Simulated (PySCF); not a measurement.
# C₄H₉NO₂: NMR shifts at several levels of theory

How much do the NMR shifts of C₄H₉NO₂ (`CCCC[N+](=O)[O-]`) depend on the level of theory, and what does each level cost?

Computed with PySCF 2.14.0, with density-fitted response routines of our own, on a single molecule in the gas phase. Atoms are numbered from 0 throughout.

**The experiment to reproduce.**

Pretsch, Buehlmann, Badertscher, Structure Determination of Organic Compounds, 4th ed. (2009) reports, for a solution: ¹H shift of H14, H15 against TMS 4.47 ppm; ¹H shift of H12, H13 against TMS 2.07 ppm; ¹H shift of H10, H11 against TMS 1.5 ppm; ¹H shift of H7, H8, H9 against TMS 1.07 ppm.

The runs below are set against these values where they give the same quantity.

### Step 1. Starting geometry

16 atoms, charge 0, multiplicity 1; geometry from: GFN2-xTB. The atoms were then displaced at random by about 0.01 Å, so the start is not that level's minimum.

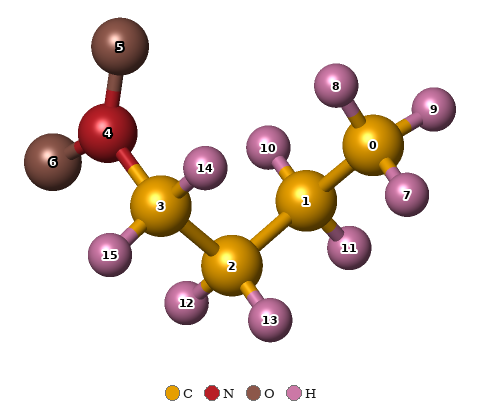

As it starts; carbon amber, nitrogen red, oxygen brown, hydrogen pink, atoms numbered.

### Step 2. Relaxing the molecule at PBE0-D3(BJ)/def2-SVP

What the job is given:

```
{"job": {"xc": "PBE0", "basis": "def2-SVP", "d3": "d3bj", "grid": 1, "shake": 0.01, "kind": "geom"}, "charge": 0, "multiplicity": 1}
C     -1.659020     0.499920     0.589310
C     -0.844470    -0.742260     0.432330
C      0.045100    -0.723290    -0.808440
C      1.093930     0.442350    -0.809020
N      1.934540     0.345830     0.365990
O      1.908640     1.278740     1.153570
O      2.629610    -0.638500     0.484920
H     -2.199480     0.747820    -0.341980
H     -1.065720     1.388180     0.864670
H     -2.411200     0.389240     1.389770
H     -0.241730    -0.881730     1.340840
H     -1.495810    -1.600520     0.358240
H      0.598920    -1.645790    -0.854040
H     -0.562490    -0.644470    -1.693920
H      0.554110     1.396390    -0.777570
H      1.696030     0.385730    -1.683930
```

Launch:

```sh
$ OMP_NUM_THREADS=1 python probes_run.py task.json out
```

The driver reads the jobs from task.json and runs them one after another.

The log of the run:

```text
step   0  E = -362.28707800  max force = 0.053391
step   1  E = -362.29260359  max force = 0.006022
step   2  E = -362.29275399  max force = 0.005989
step   3  E = -362.29289735  max force = 0.002009
step   4  E = -362.29289135  max force = 0.002529
step   5  E = -362.29293536  max force = 0.000763
step   6  E = -362.29294790  max force = 0.000333
optimisation converged
```

It took 87 s on 1 thread of Arm Neoverse N1, shared host; peak memory 0.63 GiB.

Along the way:

```csv
step,energy from step 0 (eV),largest force component (eV/Å)
0,0.0000,2.7455
1,-0.1504,0.3097
2,-0.1545,0.3080
3,-0.1584,0.1033
4,-0.1582,0.1300
5,-0.1594,0.0392
6,-0.1597,0.0171
```

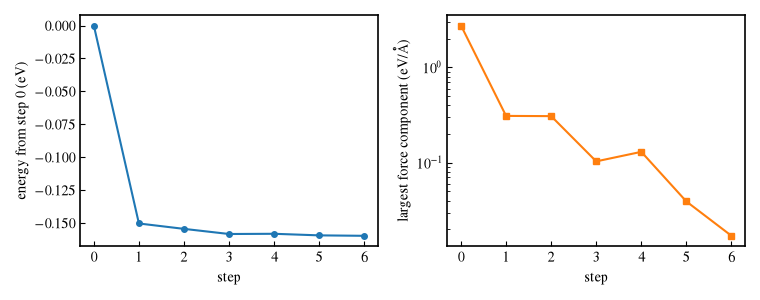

Energy and force, step by step.

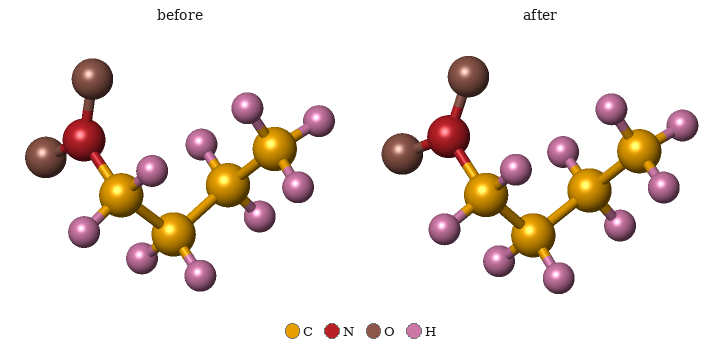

Before and after, at one scale.

Close pairs (by a distance rule), those that changed most:

```csv
bond,before (Å),after (Å),change (Å)
C2–C3,1.568,1.521,-0.047
C3–N4,1.448,1.494,+0.046
C3–H15,1.064,1.098,+0.034
C0–C1,1.494,1.521,+0.028
C2–H13,1.077,1.103,+0.026
C2–H12,1.077,1.101,+0.024
C1–H11,1.080,1.102,+0.022
N4–O5,1.221,1.210,-0.011
```

The final coordinates are the input of the step that follows.

```csv
at the end point,value
point group (found at 0.08 Å tolerance),C1
"rotational constants (GHz, main isotopes)","4.372, 1.842, 1.581"
dipole moment (D),3.52
```

### Step 3. NMR shieldings: PBE0/def2-SVP

What the job is given:

```
{"job": {"kind": "nmr", "xc": "PBE0", "basis": "def2-SVP", "pop": true}, "charge": 0, "multiplicity": 1}
C     -1.694782     0.437975     0.612854
C     -0.831089    -0.791414     0.373613
C      0.100868    -0.688431    -0.830888
C      1.055175     0.495254    -0.799222
N      1.907431     0.424416     0.425680
O      1.670618     1.207686     1.317064
O      2.751458    -0.440560     0.452204
H     -2.252510     0.722685    -0.294644
H     -1.088694     1.301067     0.927350
H     -2.430959     0.253390     1.408995
H     -0.234571    -1.003893     1.277863
H     -1.470191    -1.677671     0.228902
H      0.698617    -1.608712    -0.924374
H     -0.487582    -0.597804    -1.759594
H      0.538483     1.460936    -0.758205
H      1.746179     0.469970    -1.651770
```

Level: GIAO PBE0/def2-SVP NMR shielding, non-relativistic, gas phase.

The log of the run:

```text
coarse grid: 13160 points
cycle   1  E = -361.9700158539  dE =  1.091e+00  |g| = 1.153e+00  |ddm| = 4.089e+00
cycle   2  E = -361.5014271063  dE =  4.686e-01  |g| = 2.030e+00  |ddm| = 2.370e+00
cycle   3  E = -362.2178691789  dE = -7.164e-01  |g| = 9.914e-02  |ddm| = 1.548e+00
cycle   4  E = -362.2193107743  dE = -1.442e-03  |g| = 6.671e-02  |ddm| = 1.543e-01
cycle   5  E = -362.2203664242  dE = -1.056e-03  |g| = 1.239e-02  |ddm| = 6.929e-02
cycle   6  E = -362.2203842775  dE = -1.785e-05  |g| = 8.836e-03  |ddm| = 1.626e-02
cycle   7  E = -362.2203989666  dE = -1.469e-05  |g| = 1.986e-03  |ddm| = 7.944e-03
cycle   8  E = -362.2203997320  dE = -7.654e-07  |g| = 3.549e-04  |ddm| = 2.081e-03
final grid: 126592 points
cycle   9  E = -362.2816601007  dE = -3.012e-05  |g| = 1.290e-02  |ddm| = 4.669e-02
cycle  10  E = -362.2816084087  dE =  5.169e-05  |g| = 2.119e-02  |ddm| = 2.731e-02
cycle  11  E = -362.2816934647  dE = -8.506e-05  |g| = 2.008e-03  |ddm| = 1.673e-02
cycle  12  E = -362.2816942976  dE = -8.329e-07  |g| = 5.344e-04  |ddm| = 1.994e-03
cycle  13  E = -362.2816943319  dE = -3.427e-08  |g| = 3.443e-04  |ddm| = 6.735e-04
cycle  14  E = -362.2816943550  dE = -2.318e-08  |g| = 4.476e-05  |ddm| = 3.069e-04
cycle  15  E = -362.2816943555  dE = -4.547e-10  |g| = 1.002e-05  |ddm| = 6.126e-05
converged SCF energy = -362.2816943555

GIAO shielding tensors (ppm)
atom      isotropic    diamagn.    paramagn.     s11        s22        s33       span
  0 C      182.920     246.078     -63.158    170.496    183.694    194.571     24.075
  1 C      176.119     246.129     -70.010    167.868    176.769    183.719     15.851
  2 C      164.912     246.391     -81.479    159.783    163.234    171.718     11.935
  3 C      123.007     249.609    -126.602     87.872     98.615    182.535     94.663
  4 N     -121.610     322.969    -444.580   -245.678   -194.521     75.367    321.045
  5 O     -302.599     392.153    -694.751   -694.404   -386.312    172.920    867.324
  6 O     -274.138     392.493    -666.631   -641.586   -388.632    207.804    849.390
  7 H       30.944      30.328       0.616     27.051     28.791     36.989      9.939
  8 H       29.925      31.472      -1.547     24.873     29.211     35.692     10.819
  9 H       30.396      28.392       2.005     26.090     27.619     37.481     11.391
 10 H       30.249      32.184      -1.935     26.376     28.970     35.403      9.027
 11 H       30.080      29.632       0.448     24.567     28.841     36.832     12.265
 12 H       29.250      30.423      -1.173     24.718     27.342     35.690     10.971
 13 H       30.119      30.836      -0.716     26.106     28.470     35.782      9.677
 14 H       27.302      32.265      -4.963     26.016     26.663     29.227      3.211
 15 H       27.548      28.987      -1.439     25.217     26.550     30.879      5.662
```

Run time: 22 s. Hardware: 1 thread of Arm Neoverse N1, shared host; peak memory 0.78 GiB.

Shifts follow as δ = σ(reference) − σ, with reference shieldings (ppm) from runs at the same level and on the same kind of geometry: ¹H TMS 31.34, ¹³C TMS 193.7, ¹⁵N NH3 269.8, ¹⁷O H2O 343.0. The references are single molecules in the gas phase, so shifts against H2O, NH3, PH3, H3PO4 or CFCl3 are not on the usual liquid scales and can be off by tens of ppm. Atoms listed in one row are averaged.

```csv
atoms,environment,σ (ppm),δ (ppm),measured
C3,sp3 CH2 bonded to N,123.0,70.7,–
C2,sp3 CH2,164.9,28.8,–
C1,sp3 CH2,176.1,17.6,–
C0,methyl carbon,182.9,10.8,–
"H14, H15",hydrogen on an sp3 CH2 bonded to N,27.43,3.92,4.47
"H12, H13",hydrogen on an sp3 CH2,29.68,1.66,2.07
"H10, H11",hydrogen on an sp3 CH2,30.16,1.18,1.50
"H7, H8, H9",hydrogen on a methyl carbon,30.42,0.92,1.07
N4,nitro nitrogen,-121.6,391.5,–
"O5, O6",oxygen bonded to N,-288.4,631.4,–
```

Sources of the measured values: solution, not stated per compound (mostly CDCl3 or CCl4); Pretsch, Buehlmann, Badertscher, Structure Determination of Organic Compounds, 4th ed. (2009), against TMS.

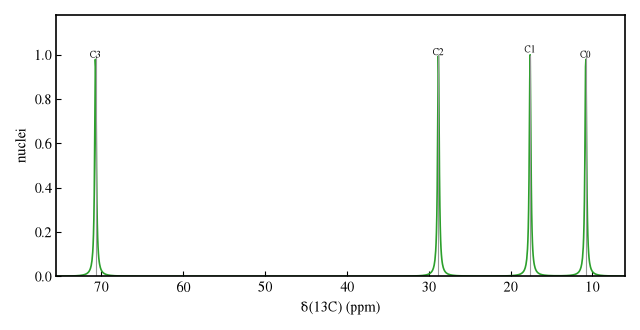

¹³C lines at the computed shifts, without couplings. Lines are broadened to a width of 0.24 ppm (Lorentzian).

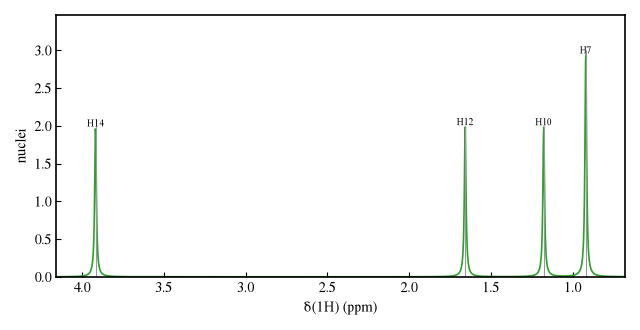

¹H lines at the computed shifts, without couplings. Lines are broadened to a width of 0.01 ppm (Lorentzian).

Charges from the same density, by scheme (e):

```csv
atoms,Mulliken,IAO,Hirshfeld,ESP fit
C0,-0.10,-0.41,-0.11,-0.26
C1,-0.11,-0.24,-0.06,0.06
C2,-0.11,-0.25,-0.06,-0.06
C3,0.11,-0.20,-0.02,-0.16
N4,0.18,0.57,0.27,0.71
"O5, O6",-0.25,-0.38,-0.20,-0.41
```

Hirshfeld charges:

C0 -0.11; C1 -0.06; C2 -0.06; C3 -0.02; N4 0.27; O5 -0.19; O6 -0.20; H7 0.04; H8 0.03; H9 0.04; H10 0.03; H11 0.04; H12 0.04; H13 0.05; H14 0.05; H15 0.06

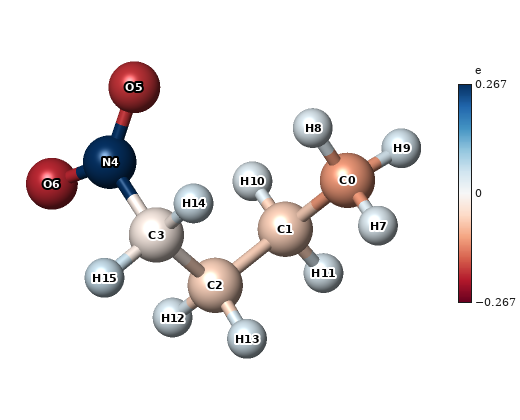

Hirshfeld charges, as colours on the atoms.

Mayer bond orders: C0–C1 1.08, C1–C2 1.07, C2–C3 1.07, C3–N4 0.84, N4–O5 1.54, N4–O6 1.54.

### Step 4. NMR shieldings: PBE0/def2-TZVP

The job, as its differences from that of step 3:

```diff
@@ -1,2 +1,2 @@
-{"job": {"kind": "nmr", "xc": "PBE0", "basis": "def2-SVP", "pop": true}, "charge": 0, "multiplicity": 1}
+{"job": {"kind": "nmr", "xc": "PBE0", "basis": "def2-TZVP", "pop": true}, "charge": 0, "multiplicity": 1}
 C     -1.694782     0.437975     0.612854
```

Method: GIAO PBE0/def2-TZVP NMR shielding, non-relativistic, gas phase.

The log of the run:

```text
coarse grid: 13160 points
cycle   1  E = -362.4593878057  dE =  1.114e+00  |g| = 1.156e+00  |ddm| = 2.947e+00
cycle   2  E = -361.9726075854  dE =  4.868e-01  |g| = 2.118e+00  |ddm| = 2.033e+00
cycle   3  E = -362.6970802724  dE = -7.245e-01  |g| = 1.159e-01  |ddm| = 1.353e+00
cycle   4  E = -362.6988561391  dE = -1.776e-03  |g| = 7.875e-02  |ddm| = 1.499e-01
cycle   5  E = -362.7002687916  dE = -1.413e-03  |g| = 1.133e-02  |ddm| = 6.791e-02
cycle   6  E = -362.7002889019  dE = -2.011e-05  |g| = 5.901e-03  |ddm| = 1.181e-02
cycle   7  E = -362.7002937390  dE = -4.837e-06  |g| = 2.975e-03  |ddm| = 5.413e-03
final grid: 126592 points
cycle   8  E = -362.6903316961  dE = -6.963e-05  |g| = 1.613e-02  |ddm| = 1.155e-01
cycle   9  E = -362.6901959975  dE =  1.357e-04  |g| = 3.172e-02  |ddm| = 3.239e-02
cycle  10  E = -362.6903731003  dE = -1.771e-04  |g| = 6.191e-03  |ddm| = 2.158e-02
cycle  11  E = -362.6903803209  dE = -7.221e-06  |g| = 1.194e-03  |ddm| = 4.535e-03
cycle  12  E = -362.6903805511  dE = -2.302e-07  |g| = 3.583e-04  |ddm| = 1.020e-03
cycle  13  E = -362.6903805766  dE = -2.546e-08  |g| = 6.778e-05  |ddm| = 3.660e-04
cycle  14  E = -362.6903805776  dE = -1.035e-09  |g| = 1.506e-05  |ddm| = 9.031e-05
cycle  15  E = -362.6903805776  dE = -4.411e-11  |g| = 4.341e-06  |ddm| = 1.990e-05
converged SCF energy = -362.6903805776

GIAO shielding tensors (ppm)
atom      isotropic    diamagn.    paramagn.     s11        s22        s33       span
  0 C      174.825     246.038     -71.213    161.242    174.998    188.234     26.992
  1 C      166.060     243.197     -77.136    157.027    166.425    174.729     17.702
  2 C      154.257     245.171     -90.914    148.964    151.792    162.014     13.050
  3 C      111.973     247.631    -135.658     77.764     85.021    173.135     95.372
  4 N     -150.806     304.470    -455.277   -278.413   -232.368     58.361    336.775
  5 O     -334.987     398.893    -733.880   -720.908   -416.884    132.831    853.739
  6 O     -306.397     397.412    -703.809   -667.128   -421.540    169.476    836.604
  7 H       31.001      30.308       0.693     27.262     28.805     36.937      9.674
  8 H       29.927      30.679      -0.752     25.073     29.241     35.468     10.395
  9 H       30.408      29.255       1.152     26.223     27.740     37.260     11.037
 10 H       30.178      31.105      -0.927     26.346     29.104     35.085      8.739
 11 H       30.010      30.077      -0.067     24.572     29.060     36.397     11.825
 12 H       29.078      30.391      -1.312     24.606     27.352     35.277     10.671
 13 H       30.034      30.859      -0.824     26.100     28.611     35.391      9.291
 14 H       27.054      31.450      -4.396     26.121     26.201     28.840      2.719
 15 H       27.366      29.226      -1.861     25.073     26.574     30.450      5.377
```

Wall time 64 s (1 thread of Arm Neoverse N1, shared host); peak memory 1.1 GiB.

Key values: δ C3 74.7, C2 32.4, C1 20.6, C0 11.8, H14 4.27, H12 1.92 ppm (means over like atoms).

(Continued in part 2 of 2.)
